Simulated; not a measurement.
# CrCH3+ (triplet): from a generated start to a stationary point

Where does this start of CrCH3+ (triplet) end when it is relaxed?

Method: UKS PBE0/def2-TZVP; program: unnamed code, Gaussian basis.

### Step 1. Where the work starts

5 atoms, charge 1, spin multiplicity 3.

Atoms are counted from 1 here; the program's logs count them from 0.

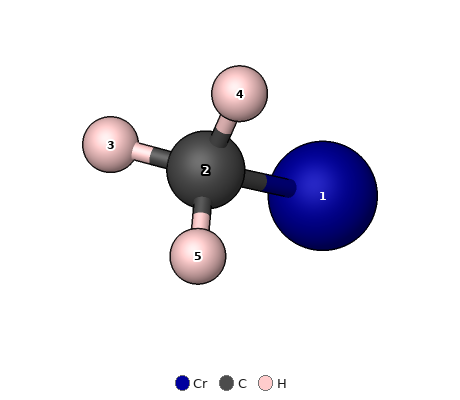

As it starts; chromium blue, carbon dark grey, hydrogen pink; atoms are numbered from 1 in the order of the file.

As a file:

```csv
atom,x (Å),y (Å),z (Å)
Cr1,-0.46312,0.00465,0.00280
C2,1.52266,-0.01528,-0.00921
H3,1.90526,-1.03920,-0.00521
H4,1.92594,0.49615,0.86868
H5,1.91515,0.48541,-0.89821
```

The start was built by rule and, where that kept it together, relaxed with GFN2-xTB. Sticks and bond lists go by distance. 

### Step 2. Relaxation

File in.yaml:

```yaml
crystal:
  periodic: [false, false, false]
  atoms:
    - {symbol: Cr, position_ang: [-0.463116, 0.004646, 0.002800]}
    - {symbol: C, position_ang: [1.522663, -0.015275, -0.009206]}
    - {symbol: H, position_ang: [1.905258, -1.039199, -0.005211]}
    - {symbol: H, position_ang: [1.925943, 0.496148, 0.868684]}
    - {symbol: H, position_ang: [1.915155, 0.485406, -0.898214]}
basis:
  gaussian: {orbitals: def2-TZVP}
total_charge: 1
magnetization: {spin_polarized: true, initial_magnetization: 2}
hamiltonian: {xc: pbe0}
relax: {f_tol: 0.004, max_steps: 80}
```

On the command line:

```
$ dft run in.yaml --threads 1 --pin off --events-out ev --progress --plain --max-ram 2176MiB
```

Output:

```text
Functional definition: PBE0
  name "PBE0"
  cite "Adamo & Barone, J. Chem. Phys. 110, 6158 (1999) doi:10.1063/1.478522"
  cite "Perdew, Burke & Ernzerhof, Phys. Rev. Lett. 77, 3865 (1996) doi:10.1103/PhysRevLett.77.3865"
  parent pbe
  parameter a = 0.25
  parameter kappa = 0.804
  parameter beta = 0.06672455060314922
  exchange = (1 - a)*pbe_x(kappa = kappa, mu = beta*pi^2/3) + a*exact_x
  correlation = pbe_c(beta = beta)
801 factors; their error is unknown
mean field evaluation 1: about -29475.3021 eV, gradient 6.0e1 eV
mean field evaluation 2: about -29448.2734 eV, gradient 8.3e1 eV
mean field evaluation 4: about -29489.1930 eV, gradient 6.2e0 eV
mean field evaluation 8: about -29489.3368 eV, gradient 3.7e-1 eV
mean field evaluation 16: about -29490.6416 eV, gradient 2.4e-1 eV
mean field evaluation 32: about -29490.8035 eV, gradient 9.3e-6 eV
mean field evaluation 64: about -29490.8029 eV, gradient 9.9e-3 eV
mean field evaluation 96: about -29490.7660 eV, gradient 1.7e-1 eV
mean field evaluation 128: about -29490.8035 eV, gradient 2.2e-8 eV
mean field evaluation 160: about -29490.8035 eV, gradient 5.5e-3 eV
mean field evaluation 192: about -29490.7684 eV, gradient 1.8e-1 eV
mean field -29490.80347098 eV, -1083.7670379740 hartree, gradient 2.2e-10 eV, S^2 3.030575; 18 other end points of the search recorded, 0 dependent functions left out
the calculation of the forces begins
reference -29490.80349617 eV, -1083.7670388998 hartree; 17, 15 occupied and 77, 79 virtual orbitals, 801 factors
relax step   1: F+E_penalty+E_count = -29490.80347098 eV  Δ(F+E_penalty+E_count) = +0.000e0 eV  max|allowed force component| = 3.509e-1 eV/Å  Δτ_max = 0.0000 Å  (1525 SCF iters, accepted)
these checks for a lower state are left out or cut short: starts, cluster_reference, orbital_swaps, neighbouring_geometries, increment
801 factors; their error is unknown
mean field evaluation 224: about -29490.8174 eV, gradient 1.8e-4 eV
mean field -29490.81739395 eV, -1083.7675496338 hartree, gradient 3.2e-10 eV, S^2 3.030847; 0 other end points of the search recorded, 0 dependent functions left out
the calculation of the forces begins
reference -29490.81741947 eV, -1083.7675505717 hartree; 17, 15 occupied and 77, 79 virtual orbitals, 801 factors
relax step   2: F+E_penalty+E_count = -29490.81739395 eV  Δ(F+E_penalty+E_count) = -1.392e-2 eV  max|allowed force component| = 6.665e-2 eV/Å  Δτ_max = 0.0296 Å  (219 SCF iters, accepted)
these checks for a lower state are left out or cut short: starts, cluster_reference, orbital_swaps, neighbouring_geometries, increment
801 factors; their error is unknown
mean field evaluation 256: about -29490.8178 eV, gradient 3.8e-7 eV
mean field -29490.81776924 eV, -1083.7675634253 hartree, gradient 2.9e-10 eV, S^2 3.030788; 0 other end points of the search recorded, 0 dependent functions left out
the calculation of the forces begins
reference -29490.81779483 eV, -1083.7675643656 hartree; 17, 15 occupied and 77, 79 virtual orbitals, 801 factors
relax step   3: F+E_penalty+E_count = -29490.81776924 eV  Δ(F+E_penalty+E_count) = -3.753e-4 eV  max|allowed force component| = 4.493e-3 eV/Å  Δτ_max = 0.0063 Å  (222 SCF iters, accepted)
these checks for a lower state are left out or cut short: starts, cluster_reference, orbital_swaps, neighbouring_geometries, increment
801 factors; their error is unknown
mean field -29490.81777055 eV, -1083.7675634736 hartree, gradient 2.6e-10 eV, S^2 3.030759; 0 other end points of the search recorded, 0 dependent functions left out
the calculation of the forces begins
reference -29490.81779614 eV, -1083.7675644139 hartree; 17, 15 occupied and 77, 79 virtual orbitals, 801 factors
relax step   4: F+E_penalty+E_count = -29490.81777055 eV  Δ(F+E_penalty+E_count) = -1.314e-6 eV  max|allowed force component| = 1.081e-3 eV/Å  Δτ_max = 0.0002 Å  (223 SCF iters, accepted)
801 factors; their error is unknown
mean field evaluation 288: about -29489.3197 eV, gradient 1.5e-1 eV
mean field evaluation 320: about -29490.8178 eV, gradient 7.6e-3 eV
mean field evaluation 352: about -29490.8178 eV, gradient 1.3e-3 eV
mean field evaluation 384: about -29490.6782 eV, gradient 7.7e-2 eV
mean field -29490.81777055 eV, -1083.7675634736 hartree, gradient 2.6e-10 eV, S^2 3.030759; 10 other end points of the search recorded, 0 dependent functions left out
the calculation of the forces begins
reference -29490.81779614 eV, -1083.7675644139 hartree; 17, 15 occupied and 77, 79 virtual orbitals, 801 factors
Total energy: -29490.81779614 eV, -1083.7675644139 hartree
Atom 0 at    -0.427250     0.003819     0.002686 Å, force     0.000161    -0.000253     0.000063 eV/Å
Atom 1 at     1.538809    -0.015031    -0.009394 Å, force     0.000471     0.001081    -0.000284 eV/Å
Atom 2 at     1.887139    -1.054098    -0.005045 Å, force    -0.000329     0.000362     0.000025 eV/Å
Atom 3 at     1.908960     0.503998     0.881899 Å, force    -0.000182    -0.000561    -0.000761 eV/Å
Atom 4 at     1.898244     0.493037    -0.911293 Å, force    -0.000121    -0.000629     0.000957 eV/Å
Dipole moment:    -0.687591     0.007050     0.004118 e Å
```

It took 4 min on 1 thread of Intel Xeon Platinum 8488C, shared host; peak memory 0.32 GiB.

Step by step:

```csv
step,energy from step 1 (eV),largest force component (eV/Å)
1,0.0000,0.3509
2,-0.0139,0.0666
3,-0.0143,0.0045
4,-0.0143,0.0011
```

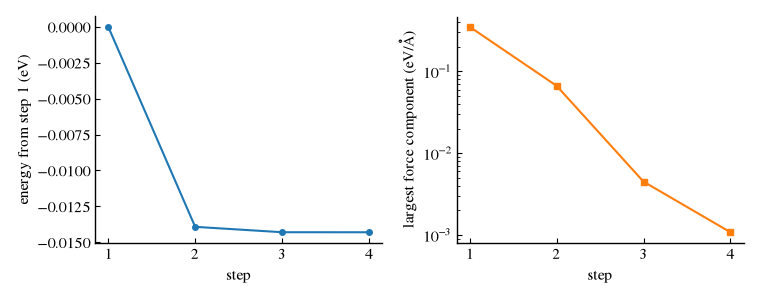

Energy and largest force along the relaxation.

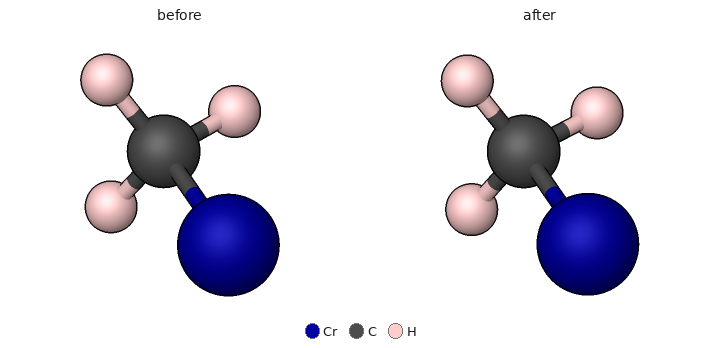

The geometry before (left) and after (right).

Distances of close pairs at the start and the end, largest changes first:

```csv
bond,before (Å),after (Å),change (Å)
Cr1–C2,1.986,1.966,-0.020
C2–H3,1.093,1.096,+0.003
C2–H4,1.093,1.096,+0.003
C2–H5,1.093,1.096,+0.003
```

Mulliken charges at the end point, from the report:

```csv
atom,value (e)
Cr1,1.03
C2,-0.59
H3,0.19
H4,0.19
H5,0.19
```

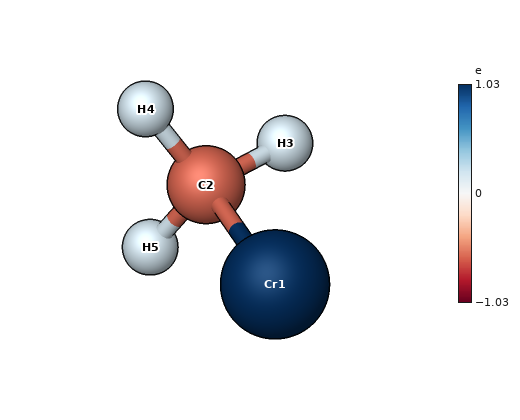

Mulliken charges at the end point, from the report, as colours on the atoms.

At the end: Bond lengths: Cr1–C2 1.966 Å, C2–H3 1.096 Å, C2–H4 1.096 Å, C2–H5 1.096 Å. Angles: Cr1–C2–H3 109.1°, Cr1–C2–H4 109.2°, Cr1–C2–H5 109.2°, H3–C2–H4 109.8°, H3–C2–H5 109.8°, H4–C2–H5 109.8°.

### Step 3. What came out

| quantity | value |
| --- | --- |
| steps | 4 |
| energy gained | 0.014 eV |
| shift from the start (rms) | 0.025 Å |
| total energy | -29490.8178 eV |
| ⟨S²⟩ | 3.031 |

In words: The bonds of the start are those of the end. Cr1–C2 went from 1.986 to 1.966 Å. The determinant is spin-contaminated (excess 1.03). No vibrations were run, so this is a stationary point, not a proven minimum, and this spin need not be the ground state's.
